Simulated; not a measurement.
## CrPbO4 (Crocoite): band gap by G0W0 on HSE06

Wanted: the fundamental gap of CrPbO4 (Crocoite) with a many-body correction, and what it costs.

Method: HSE06, then G0W0 on it, plane waves, PAW.

**Experimental background.**

- Gap 2.3 eV: direct optical gap from absorption edge; optical absorption; bulk crystal (20 micrometre platelet cleaved from natural crystal, 0.06 % Fe) (“Tuning the band gap of PbCrO4 through high-pressure: Evidence of wide-to-narrow semiconductor transitions”, 2014, arxiv:1402.2139).

This is a report of a sequence of runs, with most program output left out.

In doubt: masses and optical values from hybrid runs of this build are listed as unsure (step 3), which bears on the screening that GW takes from such a start.

**1. Starting point**

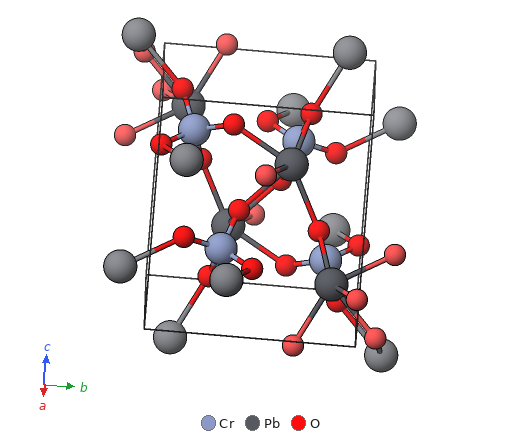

The cell as given, slightly off an axis (chromium light blue, lead dark grey, oxygen red). Some periodic images of atoms are drawn too.

Geometry: measured cell, ions relaxed with LDA. The runs that relaxed it are not among those shown. Spin-orbit coupling is left out unless a step names it. The default PAW set here is soft_2. Its files were made with PBE.

**2. The starting point: HSE06**

The screened hybrid is the usual rung above semilocal functionals: a quarter of exact exchange, cut off beyond a few ångström.

This step: DFT, HSE06, plane waves, PAW.

Input file input.yaml:

```yaml
crystal:
  lattice:
    - [6.79, 0.0, 0.0]
    - [0.0, 7.43, 0.0]
    - [-5.2586571924, 0.0, 6.9533725059]
  atoms:
    - { symbol: Cr, position: [0.6827455781, 0.1648256637, 0.7987421291] }
    - { symbol: Cr, position: [0.3172544219, 0.6648256637, 0.7012578709] }
    - { symbol: Cr, position: [0.3172544219, 0.8351743363, 0.2012578709] }
    - { symbol: Cr, position: [0.6827455781, 0.3351743363, 0.2987421291] }
    - { symbol: Pb, position: [0.1871410961, 0.1341125341, 0.7842370291] }
    - { symbol: Pb, position: [0.8128589039, 0.6341125341, 0.7157629709] }
    - { symbol: Pb, position: [0.8128589039, 0.8658874659, 0.2157629709] }
    - { symbol: Pb, position: [0.1871410961, 0.3658874659, 0.2842370291] }
    - { symbol: O, position: [0.6494316439, 0.0945511798, 0.9623487129] }
    - { symbol: O, position: [0.3505683561, 0.5945511798, 0.5376512871] }
    - { symbol: O, position: [0.3505683561, 0.9054488202, 0.0376512871] }
    - { symbol: O, position: [0.6494316439, 0.4054488202, 0.4623487129] }
    - { symbol: O, position: [0.8549356126, 0.3467126587, 0.8754310506] }
    - { symbol: O, position: [0.1450643874, 0.8467126587, 0.6245689494] }
    - { symbol: O, position: [0.1450643874, 0.6532873413, 0.1245689494] }
    - { symbol: O, position: [0.8549356126, 0.1532873413, 0.3754310506] }
    - { symbol: O, position: [0.1828208078, 0.5129152685, 0.7454805302] }
    - { symbol: O, position: [0.8171791922, 1.0129152685, 0.7545194698] }
    - { symbol: O, position: [0.8171791922, 0.4870847315, 0.2545194698] }
    - { symbol: O, position: [0.1828208078, -0.0129152685, 0.2454805302] }
    - { symbol: O, position: [0.4038137271, 0.2105375638, 0.6106746281] }
    - { symbol: O, position: [0.5961862729, 0.7105375638, 0.8893253719] }
    - { symbol: O, position: [0.5961862729, 0.7894624362, 0.3893253719] }
    - { symbol: O, position: [0.4038137271, 0.2894624362, 0.1106746281] }
kpoints:
  mp_grid: { grid: [4, 2, 2] }
  band_path:
    path:
      - [0.0, 0.0, 0.0]
      - [0.0, 0.5, 0.0]
      - [0.0, 0.5, 0.5]
      - [0.0, 0.0, 0.5]
      - [-0.5, 0.0, 0.5]
      - [-0.5, 0.5, 0.5]
      - [-0.5, 0.5, 0.0]
      - [-0.5, 0.0, 0.0]
      - [-0.5, 0.0, 0.25]
    npoints: 1
hamiltonian:
  xc: hse06
scf:
  occupations: { method: fixed }
  n_extra_bands: 12
output:
  eigenvalues: true
```

On the command line:

```
$ dft run input.yaml --threads 16 --pin off --max-ram 82944MiB --backend cuda --events-out ev --progress --plain --runs-dir out --devices 1 --max-vram 78GiB
```

Wall time 28 s (1 × NVIDIA GB200 (shared by 2 runs) with 16 threads of Arm Neoverse V2, shared host); peak memory 2.8 GiB; 4.1 min of CPU time.

Numbers from this step:

| Quantity | Value |
| --- | --- |
| gap | 2.758 eV |
| valence top at | k = (-0.500, 0.000, 0.250) |
| conduction bottom at | Y_2 |
| least direct gap | 2.845 eV |
| exact-exchange fraction | 0.25 |

The gap is indirect, with the least direct gap 0.09 eV higher.

**3. One-shot GW**

G0W0 replaces the xc potential by the self-energy, built once from these orbitals. Only a window of levels is corrected, while the sums run over the empty bands that the input names. This step takes hard PAW files.

This step: G0W0 on HSE06, plane waves, PAW.

input.yaml, as its differences from that of step 2:

```diff
@@ -32,20 +32,12 @@
   mp_grid: { grid: [4, 2, 2] }
-  band_path:
-    path:
-      - [0.0, 0.0, 0.0]
-      - [0.0, 0.5, 0.0]
-      - [0.0, 0.5, 0.5]
-      - [0.0, 0.0, 0.5]
-      - [-0.5, 0.0, 0.5]
-      - [-0.5, 0.5, 0.5]
-      - [-0.5, 0.5, 0.0]
-      - [-0.5, 0.0, 0.0]
-      - [-0.5, 0.0, 0.25]
-    npoints: 1
 hamiltonian:
   xc: hse06
+  pseudopotentials: { kind: paw, source: dft }
 scf:
   occupations: { method: fixed }
-  n_extra_bands: 12
-output:
-  eigenvalues: true
+gw:
+  n_empty_bands: 1463
+  ecut_chi: 150.0
+  qp_bands: [v4, c4]
+  qp_kpoints: band_edges
+  screening: { model: contour_deformation }
```

The job ended after 9.9 min (1 × NVIDIA GB200 (shared by 2 runs) with 16 threads; peak memory 16 GiB).

Numbers from this step:

- bands summed: 1583
- RPA ε∞ on this mesh (eigenvalues): 3.624, 3.837, 4.445
- plane waves in the screening matrix: 1459
- q-points in the mesh: 16
- G0W0 gap on the mesh: 3.690 eV
- k of the valence top: -0.5, 0, -0.5
- k of the conduction bottom: -0.5, 0, 0
- starting gap on the mesh: 2.831 eV
- Z at the valence top: 0.7798
- Z at the conduction bottom: 0.7588
- least direct G0W0 gap on the computed points: 3.748 eV

The gap on the mesh goes from 2.83 eV to 3.69 eV, a correction of +0.86 eV. Between the two edge states, bare exchange in place of the xc potential would open the gap by 8.06 eV, and correlation takes back 7.20 eV. The start differs from the 2.76 eV found before because this mesh misses an edge (the files differ too).

Limits: finite bands, cutoff and mesh; no spin polarisation; d states lean on the start; no spin-orbit coupling; coarse k mesh. v1 is the top filled band, c1 the lowest empty one. The levels before and after the correction (eV, zero at the valence-band top of each column):

```csv
,conduction bottom,valence top
HSE06,2.83,0.00
G0W0,3.69,0.00
```

```csv
,level,occupation,energy (eV)
HSE06,(-0.5 0 0) v3,2,-0.727
HSE06,(-0.5 0 0) v2,2,-0.445
HSE06,(-0.5 0 0) v1,2,-0.019
HSE06,(-0.5 0 0) c1,0,2.831
HSE06,(-0.5 0 0) c2,0,3.355
HSE06,(-0.5 0 0) c3,0,3.390
HSE06,(-0.5 0 -0.5) v3,2,-0.891
HSE06,(-0.5 0 -0.5) v2-v1,2,0.000
HSE06,(-0.5 0 -0.5) c1-c2,0,3.119
HSE06,(-0.5 0 -0.5) c3,0,3.472
G0W0,(-0.5 0 0) v3,2,-0.704
G0W0,(-0.5 0 0) v2,2,-0.327
G0W0,(-0.5 0 0) v1,2,-0.058
G0W0,(-0.5 0 0) c1,0,3.690
G0W0,(-0.5 0 0) c2,0,4.243
G0W0,(-0.5 0 0) c3,0,4.319
G0W0,(-0.5 0 -0.5) v3,2,-0.738
G0W0,(-0.5 0 -0.5) v2-v1,2,0.000
G0W0,(-0.5 0 -0.5) c1-c2,0,4.001
G0W0,(-0.5 0 -0.5) c3,0,4.371
```

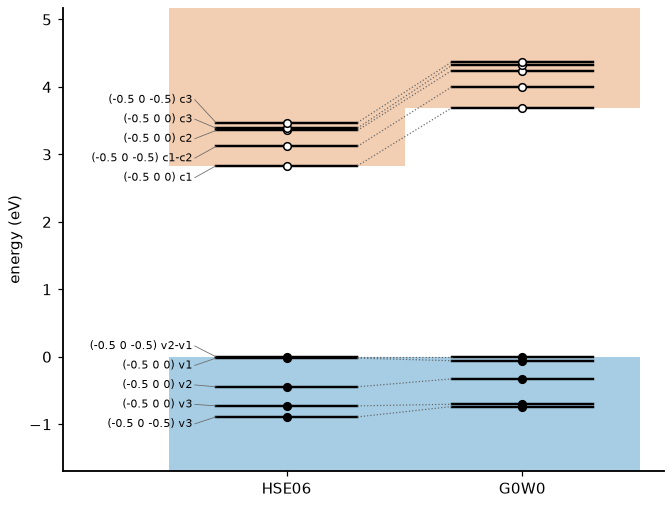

Levels before and after the correction. Shaded: valence and conduction bands. Filled marks are occupied levels, open marks empty ones.

How the two edges are built up, in eV (the quasiparticle level is the starting level plus Σx plus Σc less Vxc):

```csv
run,edge,start,Σx,Σc,Vxc,Z,QP
G0W0,valence top,5.95,-23.47,2.19,-21.17,0.78,5.84
G0W0,conduction bottom,8.78,-17.39,-5.01,-23.15,0.76,9.53
```

For a hybrid start, Vxc holds its share of exact exchange.

The mesh misses an edge: the HSE06 gap is 2.83 eV on it and 2.76 eV over the chosen points and its own mesh together. Taking the shift of +0.86 eV as rigid gives 3.62 eV for the zone.

**4. Summary of results**

```json
{
  "HSE06 gap": "2.76 eV, indirect",
  "G0W0 gap on the mesh": "3.69 eV, from k = (-0.500, 0.000, -0.500) to k = (-0.500, 0.000, 0.000)",
  "G0W0 gap over the zone (rigid shift)": "3.62 eV",
  "GW settings": "4×2×2 mesh, 1463 empty bands, screening to 150 eV, hard PAW files",
  "known limits": "not at the basis limit; no spin polarisation; d states lean on the start; no spin-orbit coupling; coarse k mesh"
}
```

**Reading.** The correction moves the gap on the mesh from 2.83 eV to 3.69 eV (+0.86 eV): the valence edge shifts by −0.11 eV and the conduction edge by +0.75 eV on the run's own scale. Z is 0.78 and 0.76 at the edges, as usual for well-defined quasiparticles. The GW step took 9.9 min, about 21 times the 28 s of the HSE06 step. Bands and cutoff are finite, so the gap is not at the basis limit. The miss can reach some tenths of an eV and take either sign; the mesh is an error of its own. Against experiment, by G0W0@HSE06: the direct gap of 3.75 eV lies +1.45 eV from the measured 2.3 eV (direct, 2014). An exciton line or allowed optical edge lies below the quasiparticle gap by the binding energy; a forbidden edge can push the onset above it. The calculation has static nuclei and no excitons; a measured gap holds zero-point and thermal motion, which mostly lowers it. A miss this large is more than these effects usually give: tightly bound excitons can cover part of it, absorption edges can read low, one-shot GW can overshoot, and the runs shown don't tell these apart. The 4×2×2 mesh is coarse for this cell (its supercell is 15 Å along the shortest edge). The RPA ε∞ on it, from the HSE06 start, is 3.62, 3.84 and 4.44; such meshes misread the long-range screening, most where the gap is narrow. The runs have no spin polarisation. For a closed low-spin shell that is the natural state; where a d or f shell is open it is a constraint, and the gap is then not the crystal's own. With d states at the gap, one-shot GW leans hard on its start. The many-body steps are scalar-relativistic: spin-orbit coupling is not in them.

[Paths, hosts, dates, memory and timing lines, banners, echoed tables and standing remarks are left out of the program output.]

[Logs are printed without paths, hosts, clocks, repeated set-up lines and the standing remarks that a program may print on its own settings, such as how far it seeks lower states.]

[Runs of the session that timed out or met a known fault of the program may be left out.]

[Cells called generated may have been cut or substituted from an entry of the Crystallography Open Database or the Materials Project.]

[Hosts, paths, dates, database ids (printed as entryN), source tags and the programs' standing remarks are cut or masked in the printed files.]
